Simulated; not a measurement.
**CoSn: geometry relaxation (part 1 of 2)**

CoSn (P6/mmm, 12 atoms in the cell), computed with DFT PBEsol, scalar-relativistic, plane waves, PAW, spin-polarised.

The structure derives from a Materials Project entry. It belongs to a series of runs on one base structure; here: 0 of 6 Co sites taken by Ba, cell and atoms relaxed. Figures and captions count atoms from 1; the log counts them from 0 in places.

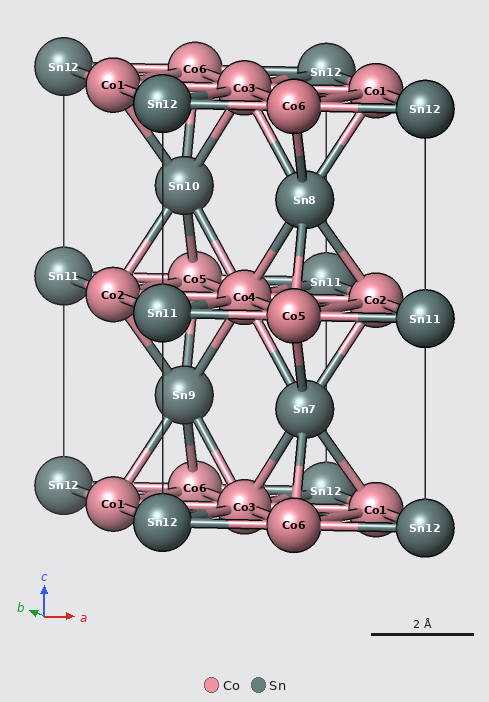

The structure as given in the input (ball-and-stick view of the cell of the calculation, seen slightly off an axis; atoms are numbered from 1 in the order of the input). An atom can appear more than once, as a periodic image. Near neighbours in the periodic cell (some may lie outside the picture): Co has 4 Co at 2.61 Å and 6 Sn at 2.57 to 2.61 Å; Sn has 6 Co at 2.57 to 2.61 Å.

### Key numbers

```tsv
quantity	value
outcome	converged
space group (tolerance 0.01 Å)	P6/mmm (191)
electrons treated	186
free energy	−66258.4836 eV
Fermi energy	15.240 eV
gap on the k-point mesh	none (metallic)
net moment of the cell	0.00 μB
integrated absolute moment	0.00 μB
pressure	−0.01 GPa
final volume	196.71 Å³
largest force (length of the vector) at the end	under 0.001 eV/Å
final cell	a = 5.220 Å, b = 5.220 Å, c = 8.337 Å, α = 90.00°, β = 90.00°, γ = 120.00°
hardware	2 threads of Arm Neoverse V2, 24 GiB of memory available, shared host
wall time	96 s (CPU time 3.2 min)
peak memory	1.1 GiB
```

### Notes

Warnings of the run: some starting moments were not kept.

### Input
```yaml
crystal:
  lattice:
    - [5.2197158197, 0.0, 0.0]
    - [-2.6098579099, 4.5204065004, 0.0]
    - [0.0, 0.0, 8.3369437739]
  atoms:
    - { symbol: Co, position: [0.0, 0.5, 0.0], spin: 3.0 }
    - { symbol: Co, position: [0.0, 0.5, 0.5], spin: 3.0 }
    - { symbol: Co, position: [0.5, 0.5, 0.0], spin: 3.0 }
    - { symbol: Co, position: [0.5, 0.5, 0.5], spin: 3.0 }
    - { symbol: Co, position: [0.5, 0.0, 0.5], spin: 3.0 }
    - { symbol: Co, position: [0.5, 0.0, 0.0], spin: 3.0 }
    - { symbol: Sn, position: [0.6666666667, 0.3333333333, 0.25] }
    - { symbol: Sn, position: [0.6666666667, 0.3333333333, 0.75] }
    - { symbol: Sn, position: [0.3333333333, 0.6666666667, 0.25] }
    - { symbol: Sn, position: [0.3333333333, 0.6666666667, 0.75] }
    - { symbol: Sn, position: [0.0, 0.0, 0.5] }
    - { symbol: Sn, position: [0.0, 0.0, 0.0] }
basis:
  ecutwfc: 420
kpoints:
  mp_grid: { grid: [6, 6, 4] }
hamiltonian:
  xc: pbesol
scf:
  occupations: { method: gaussian, width: 0.1 }
output:
  forces: true
  stress: true
  eigenvalues: true
  populations: true
magnetization:
  spin_polarized: true
relax:
  adjacent_minimum: "off"
  f_tol: 0.015
  max_steps: 60
  cell: { stress_tol: 0.15 }
```

Command:
```bash
dft run input.yaml --threads 2 --pin off --max-ram 5120MiB --backend cpu --events-out ev --progress --plain --runs-dir out
```

### Output
```
Engine: dft, aarch64-unknown-linux-gnu
Pseudopotentials: kind: paw
Pseudopotential: Co, paw, valence charge 17, recommended cutoff 420 eV (normal), Co.paw
Pseudopotential: Sn, paw, valence charge 14, recommended cutoff 420 eV (normal), Sn.paw
Functional definition: PBEsol
  exchange = pbesol_x
  correlation = pbesol_c
Crystal: 12 atoms, lattice volume = 196.712 Å³
Basis set: ecut = 420 eV, 3861 PW (Γ), exchange–correlation on 72×72×120 points (8 copies of the dense FFT grid, shifted against one another)
Bands: 123, of which v1, the nominal top of the filled ones, is band 93 counted from 1 (92 counted from 0)
Symmetry: 48 space group operations
Space group: P6/mmm (ITA 191), of the structure as read, at distance tolerance 5.8e-5 Å
Magnetic group: BNS 191.233 (UNI 1463), of the structure as read, at distance tolerance 5.8e-5 Å
k-points: 21 of 144
Non-local potential: Co, projectors of the file, l = 0: 3, l = 1: 2, l = 2: 3, l = 3: 1
Non-local potential: Sn, projectors of the file, l = 0: 2, l = 1: 2, l = 2: 2, l = 3: 2
PAW form: soft (Blöchl's): semilocal exchange-correlation on the pseudo side does not see the compensation charge
PAW frozen core: Co, regenerated for the run's functional, and the local potential with it (the file was generated under x = pbe(κ = 0.804, μ = 0.2195149727645171), c = pbe(β = 0.06672455060314922))
PAW frozen core: Sn, regenerated for the run's functional, and the local potential with it (the file was generated under x = pbe(κ = 0.804, μ = 0.2195149727645171), c = pbe(β = 0.06672455060314922))
PAW one-centre angular grid: Co, 590 points (default); XC on 64 Gauss nodes
PAW one-centre angular grid: Sn, 590 points (default); XC on 64 Gauss nodes
Initial density: superposition of atomic densities (chi_scale 0.1, normalization cell)
Starting moments: Σ|m| = 18 μB on 6 of 12 sites
Initial wavefunctions: pseudopotential atomic-orbital guess
Functional: x = pbesol(κ = 0.804, μ = 0.12345679012345678), c = pbesol(β = 0.046)
iter 1 solved again at ethr=2.82e-3 eV; its pass at ethr=3.10e-3 eV (dr2=5.24e0 eV) is discarded
SCF iter   1: F=—  HF=-66244.684912 eV  |F-HF|=—  |Δ(HF+E_count)|=         —  Δρ=7.25e-2 (↑7.25e-2 ↓4.64e-2)  dr2=5.27e0  dr2_m=5.54e0  M=11.449 μB ∫|m|=13.129 μB  β_m=0.30  ethr=2.82e-3  ⟨swp⟩=2.7  Hψ=26165  notcnv=0
Mixer restart at iter 1: flushing history
preconditioner: auto → Kerker (q_TF=auto, 2.703 Å⁻¹)  [metal: Δε(μ)=0.016 eV  Ē_g=16.198 eV  σ=0.100 eV  W_gap=0.09  n_scr=66 (ndim 8)  ℏωp=31.1 eV  f_vac=0.000  D(μ)=17.11/eV (n_scr^D=196)]
spin=Collinear: Kerker preconditioning applied to the charge; magnetization (m = ρ↑ − ρ↓) channel mixes plain (no charge-response kernel on spin).
SCF iter   2: F=—  HF=-66246.549132 eV  |F-HF|=—  |Δ(HF+E_count)|=    1.86e0  Δρ=6.33e-2 (↑4.85e-2 ↓6.33e-2)  dr2=5.47e0  dr2_m=5.26e0  M=10.304 μB ∫|m|=11.999 μB  β_m=0.65  ethr=2.82e-3  ⟨swp⟩=2.0  Hψ=6304  notcnv=0
SCF iter   3: F=—  HF=-66253.377372 eV  |F-HF|=—  |Δ(HF+E_count)|=    6.83e0  Δρ=6.76e-2 (↑3.73e-2 ↓6.76e-2)  dr2=6.90e0  dr2_m=4.70e0  M=8.068 μB ∫|m|=10.059 μB  β_m=0.24  ethr=2.82e-3  ⟨swp⟩=2.3  Hψ=6722  notcnv=0  defer=514
SCF iter   4: F=—  HF=-66255.756280 eV  |F-HF|=—  |Δ(HF+E_count)|=    2.38e0  Δρ=4.17e-2 (↑3.91e-2 ↓4.17e-2)  dr2=3.12e0  dr2_m=2.73e0  M=7.178 μB ∫|m|=9.012 μB  β_m=0.51  ethr=2.82e-3  ⟨swp⟩=2.0  Hψ=6348  notcnv=0  defer=797
SCF iter   5: F=—  HF=-66257.764415 eV  |F-HF|=—  |Δ(HF+E_count)|=    2.01e0  Δρ=3.18e-2 (↑3.18e-2 ↓7.17e-3)  dr2=1.41e0  dr2_m=4.18e-1  M=4.613 μB ∫|m|=5.971 μB  β_m=0.90  ethr=1.68e-3  ⟨swp⟩=3.0  Hψ=7965  notcnv=0  defer=788
SCF iter   6: F=—  HF=-66257.928081 eV  |F-HF|=—  |Δ(HF+E_count)|=   1.64e-1  Δρ=4.08e-2 (↑4.08e-2 ↓2.27e-2)  dr2=5.79e0  dr2_m=3.41e-1  M=0.952 μB ∫|m|=1.881 μB  β_m=0.94  ethr=7.58e-4  ⟨swp⟩=3.0  Hψ=8168  notcnv=0  defer=784  recentre
SCF iter   7: F=—  HF=-66257.778851 eV  |F-HF|=—  |Δ(HF+E_count)|=         —  Δρ=2.45e-2 (↑2.45e-2 ↓1.30e-2)  dr2=9.96e-1  dr2_m=3.85e-1  M=0.053 μB ∫|m|=0.513 μB  β_m=1.00  ethr=7.58e-4  ⟨swp⟩=2.0  Hψ=5952  notcnv=0  defer=784
Mixer restart at iter 7: flushing history
SCF iter   8: F=—  HF=-66258.699500 eV  |F-HF|=—  |Δ(HF+E_count)|=   9.21e-1  Δρ=8.24e-3 (↑5.75e-3 ↓8.24e-3)  dr2=3.92e-1  dr2_m=1.69e-2  M=0.044 μB ∫|m|=0.184 μB  β_m=0.95  ethr=2.69e-5  ⟨swp⟩=3.8  Hψ=11706  notcnv=0  defer=784
SCF iter   9: F=—  HF=-66258.651997 eV  |F-HF|=—  |Δ(HF+E_count)|=   4.75e-2  Δρ=1.34e-2 (↑1.34e-2 ↓1.09e-2)  dr2=1.06e0  dr2_m=2.83e-3  M=0.027 μB ∫|m|=0.078 μB  β_m=0.83  ethr=2.69e-5  ⟨swp⟩=2.2  Hψ=10335  notcnv=0  defer=806
SCF iter  10: F=—  HF=-66258.514189 eV  |F-HF|=—  |Δ(HF+E_count)|=   1.38e-1  Δρ=8.29e-3 (↑6.15e-3 ↓8.29e-3)  dr2=1.64e-1  dr2_m=2.54e-3  M=0.011 μB ∫|m|=0.060 μB  β_m=0.72  ethr=2.69e-5  ⟨swp⟩=3.0  Hψ=10223  notcnv=0  defer=808
SCF iter  11: F=—  HF=-66258.491482 eV  |F-HF|=—  |Δ(HF+E_count)|=   2.27e-2  Δρ=6.35e-3 (↑5.41e-3 ↓6.35e-3)  dr2=1.36e-1  dr2_m=4.26e-4  M=0.006 μB ∫|m|=0.027 μB  β_m=0.86  ethr=2.69e-5  ⟨swp⟩=2.0  Hψ=10323  notcnv=0  defer=805
SCF iter  12: F=—  HF=-66258.484492 eV  |F-HF|=—  |Δ(HF+E_count)|=   6.99e-3  Δρ=6.20e-4 (↑3.14e-4 ↓6.20e-4)  dr2=1.40e-3  dr2_m=1.80e-4  M=0.003 μB ∫|m|=0.013 μB  β_m=0.81  ethr=2.69e-5  ⟨swp⟩=2.0  Hψ=9524  notcnv=0  defer=806
SCF iter  13: F=—  HF=-66258.483638 eV  |F-HF|=—  |Δ(HF+E_count)|=   8.54e-4  Δρ=2.94e-4 (↑2.94e-4 ↓1.16e-4)  dr2=4.44e-4  dr2_m=1.86e-5  M=0.001 μB ∫|m|=0.004 μB  β_m=0.90  ethr=7.54e-7  ⟨swp⟩=2.0  Hψ=8127  notcnv=0  defer=807
SCF iter  14: F=—  HF=-66258.483563 eV  |F-HF|=—  |Δ(HF+E_count)|=   7.42e-5  Δρ=1.66e-4 (↑1.66e-4 ↓1.35e-4)  dr2=1.63e-4  dr2_m=4.99e-7  M=-0.000 μB ∫|m|=0.001 μB  β_m=0.95  ethr=2.39e-7  ⟨swp⟩=2.0  Hψ=6626  notcnv=0  defer=807
SCF iter  15: F=—  HF=-66258.483577 eV  |F-HF|=—  |Δ(HF+E_count)|=   1.39e-5  Δρ=2.14e-5 (↑2.14e-5 ↓1.53e-5)  dr2=5.05e-6  dr2_m=5.98e-8  M=0.000 μB ∫|m|=0.000 μB  β_m=0.98  ethr=8.75e-8  ⟨swp⟩=2.0  Hψ=6300  notcnv=0  defer=807
SCF iter  16: F=—  HF=-66258.483581 eV  |F-HF|=—  |Δ(HF+E_count)|=   3.81e-6  Δρ=1.38e-5 (↑1.38e-5 ↓1.14e-5)  dr2=1.48e-6  dr2_m=4.60e-9  M=0.000 μB ∫|m|=0.000 μB  β_m=0.99  ethr=2.72e-9  ⟨swp⟩=2.0  Hψ=5659  notcnv=0  defer=807
SCF iter  17: F=—  HF=-66258.483581 eV  |F-HF|=—  |Δ(HF+E_count)|=   2.13e-8  Δρ=1.61e-6 (↑1.61e-6 ↓1.40e-6)  dr2=2.90e-8  dr2_m=2.63e-10  M=0.000 μB ∫|m|=0.000 μB  β_m=0.99  ethr=7.97e-10  ⟨swp⟩=1.4  Hψ=5209  notcnv=0  defer=807
SCF iter  18: F=—  HF=-66258.483581 eV  |F-HF|=—  |Δ(HF+E_count)|=   1.57e-8  Δρ=4.91e-7 (↑4.08e-7 ↓4.91e-7)  dr2=1.99e-9  dr2_m=1.03e-11  M=0.000 μB ∫|m|=0.000 μB  β_m=1.00  ethr=1.56e-11  ⟨swp⟩=2.0  Hψ=8037  notcnv=0  defer=807
SCF iter  19: F=-66258.483581 eV  HF=-66258.483581 eV  |F-HF|=6.98e-10  |Δ(HF+E_count)|=  8.59e-10  Δρ=3.98e-7 (↑3.98e-7 ↓3.87e-7)  dr2=1.08e-9  dr2_m=8.15e-13  M=0.000 μB ∫|m|=0.000 μB  ethr=1.07e-12  ⟨swp⟩=9.4  Hψ=25048  notcnv=0
WARN: the starting moments were not kept: the SCF closed with an absolute magnetisation of 2.9e-6 μB, where they sum to 18 μB in size (6 sites). That is at most 0.1 of that sum. Measured as dr2_m measures the in/out step, that magnetisation stands 3.5e-13 eV from none, at or under the dr2_threshold of 1.0e-7 eV: it is no larger than a step whose dr2_m would equal this threshold. The system may hold no moment; this SCF shows only that its start led to no more than that. To try another start: raise the starting moments (crystal.atoms[].spin, magnetization.per_species, magnetization.initial_magnetization, or on a non-collinear deck that types none of these the spinor_matrix: blocks that start its atoms; where the total moment is fixed, keep their sum and leave initial_magnetization as it is; typed ones take the place of any that the run laid by itself, positive ones on a crystal's lanthanoids without a Hubbard term where scf.initial_density.shell_occupations: [] is typed) or, if the notice of its spin-set hold's release reads "site moments contracting" or "site moments show no strong build", lengthen the hold (scf.mixing.spin_hold: { on: { confirm: 4 } }). Each may lead to a state that holds a moment. A second SCF, from the converged charge density, with the starting moments and any scf.initial_density.shell_occupations laid on it anew, would have followed, and was not run: the deck does not ask for one (magnetization.retry_lost_moments is false, the default). To let it run, set magnetization.retry_lost_moments: true and run the deck again, where that key's refused combinations let it; where memory then withholds it, that run's warning says so.
SCF 1 converged in 19 iterations: F = -66258.483581 eV  dr2 = 1.08e-9
  greatest PAW one-centre occupation: 1.001 electrons in one spin orbital (limit 2), on the Co atom at site 5 (counted from 0), in its partial waves of l = 1
relax step   1: F+E_penalty+E_count = -66258.48358119 eV  Δ(F+E_penalty+E_count) = +0.000e0 eV  max|allowed force component| = 6.862e-17 eV/Å  Δτ_max = 0.0000 Å  P = -0.007 GPa  Ω = 196.712 Å³  (19 SCF iters, dr2 threshold 1.00e-7 eV, accepted)
Initial density: handed on by an earlier stage of this run
Starting moments: Σ|m| = 18 μB on 6 of 12 sites; this step starts from the density that it was given
Initial wavefunctions: pseudopotential atomic-orbital guess (no wavefunctions were taken with the density)
iter 1 solved again at ethr=2.57e-8 eV; its pass at ethr=3.10e-3 eV (dr2=4.78e-5 eV) is discarded
SCF iter   1: F=—  HF=-66258.483483 eV  |F-HF|=—  |Δ(HF+E_count)|=         —  Δρ=1.54e-7 (↑1.40e-7 ↓1.54e-7)  dr2=2.56e-10  dr2_m=8.35e-13  M=0.000 μB ∫|m|=0.000 μB  β_m=0.65  ethr=2.57e-8  ⟨swp⟩=3.9  Hψ=37024  notcnv=0
eigensolver tolerance schedule: the retry pair's looser diagonalisation over-reported the residual by 187145.19 of it (diagonalisation noise at an unbounded share of the residual, at the tolerance the schedule requests for it); recorded, not acted on — ethr = c·dr2/N_el stays at c = 1.0e-1
preconditioner: auto → Kerker (q_TF=auto, 2.401 Å⁻¹)  [metal: Δε(μ)=0.064 eV  Ē_g=16.421 eV  σ=0.100 eV  W_gap=0.33  n_scr=36 (ndim 8)  ℏωp=31.1 eV  f_vac=0.020  D(μ)=5.65/eV (n_scr^D=36)]
spin=Collinear: Kerker preconditioning applied to the charge; magnetization (m = ρ↑ − ρ↓) channel mixes plain (no charge-response kernel on spin).
SCF iter   2: F=—  HF=-66258.483581 eV  |F-HF|=—  |Δ(HF+E_count)|=   9.84e-5  Δρ=1.82e-7 (↑1.82e-7 ↓1.71e-7)  dr2=1.93e-10  dr2_m=3.56e-13  M=0.000 μB ∫|m|=0.000 μB  β_m=0.63  ethr=1.00e-12  ⟨swp⟩=3.2  Hψ=11074  notcnv=0
SCF iter   3: F=-66258.483581 eV  HF=-66258.483581 eV  |F-HF|=1.46e-11  |Δ(HF+E_count)|=    0.00e0  Δρ=8.08e-8 (↑7.06e-8 ↓8.08e-8)  dr2=4.14e-11  dr2_m=1.10e-13  M=0.000 μB ∫|m|=0.000 μB  ethr=1.00e-12  ⟨swp⟩=6.5  Hψ=19416  notcnv=0
the starting moments were not kept: the SCF closed with an absolute magnetisation of 1.1e-6 μB, where they sum to 18 μB in size (6 sites). That is at most 0.1 of that sum. Measured as dr2_m measures the in/out step, that magnetisation stands 5.7e-14 eV from none, at or under the dr2_threshold of 1.1e-9 eV: it is no larger than a step whose dr2_m would equal this threshold.
SCF 2 converged in 3 iterations: F = -66258.483581 eV  dr2 = 4.14e-11
relax step   2: F+E_penalty+E_count = -66258.48358119 eV  Δ(F+E_penalty+E_count) = -6.112e-10 eV  max|allowed force component| = 5.069e-17 eV/Å  Δτ_max = 0.0000 Å  P = -0.007 GPa  Ω = 196.712 Å³  stress off target by 2.21e-2 GPa  SCF on the basis re-selected at this cell (its energy is not comparable with the rows above)  (3 SCF iters)
```

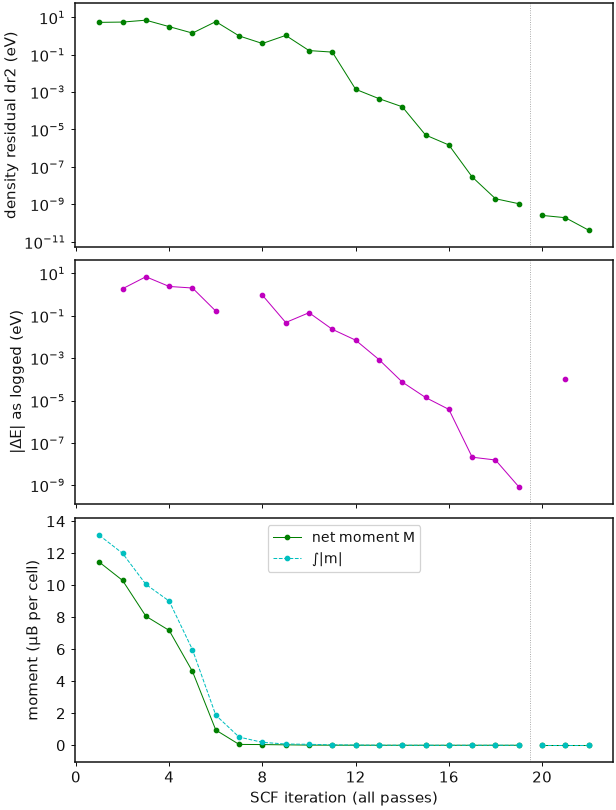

Convergence of the self-consistent field: density residual dr2, size of the energy change and magnetic moment against the SCF iteration. The dotted lines part the SCF passes of the relaxation: geometry steps, rejected trials and re-solves on a re-selected basis. The passes take 19 and 3 iterations. The net moment goes from 11.4 to 0.0 μB per cell, and ∫|m| falls to zero.

```
basis re-selected at this cell: Δ(F+E_penalty+E_count) = -6.112e-10 eV, ΔP = +0.000 GPa vs the last step (what re-selecting the basis moved, of the pressure what is left beyond the Pulay correction that the steps carried, after the strain that the cell walked since its last selection, with what the two solves' SCF thresholds leave and, on support functions, any second-order correction that the steps lacked; it is no measure of the basis error at this ecutwfc). This SCF's stress stands 2.21e-2 GPa from its target on what of the cell is left free (relax.cell.stress_tol is 1.50e-1 GPa) and its largest allowed force component is 5.07e-17 eV/Å (relax.f_tol is 1.50e-2 eV/Å): within both
SCF converged after 3 iterations
Magnetization: 0.0000 μB (93.0000 up, 93.0000 down)
Absolute magnetization: 0.0000 μB (∫|ρ↑−ρ↓|, with the PAW one-centre terms)
Spin contamination: 0.0000 ħ² per cell (⟨S²⟩ above its minimum at these occupations)
Per-site moments (μB) at R_I (Å): [(1.1780601281106272e-8, 1.0608945257954174), (1.1780601281106272e-8, 1.0608945257954174), (1.1780601167611786e-8, 1.0608945257954174), (1.1780601167611786e-8, 1.0608945257954174), (1.1780601283473153e-8, 1.0608945257954174), (1.1780601283473153e-8, 1.0608945257954174), (-5.445288379662898e-9, 1.0608945257954174), (-5.445288379662895e-9, 1.0608945257954174), (-5.445288248405259e-9, 1.0608945257954174), (-5.4452882484052555e-9, 1.0608945257954174), (6.169814535563068e-8, 1.0765663878136353), (6.169814535563068e-8, 1.0765663878136353)]
Free energy (F): -66258.483581 eV
Harris-Foulkes:  -66258.483581 eV  (|F-HF|=1.46e-11)
Internal energy: -66258.455348 eV  (E = F + TS)
E sigma→0 (E₀):  -66258.469465 eV
Entropy (-TS):   -0.028233 eV (-2.353 meV/atom)
Fermi energy:    15.240474 eV
```
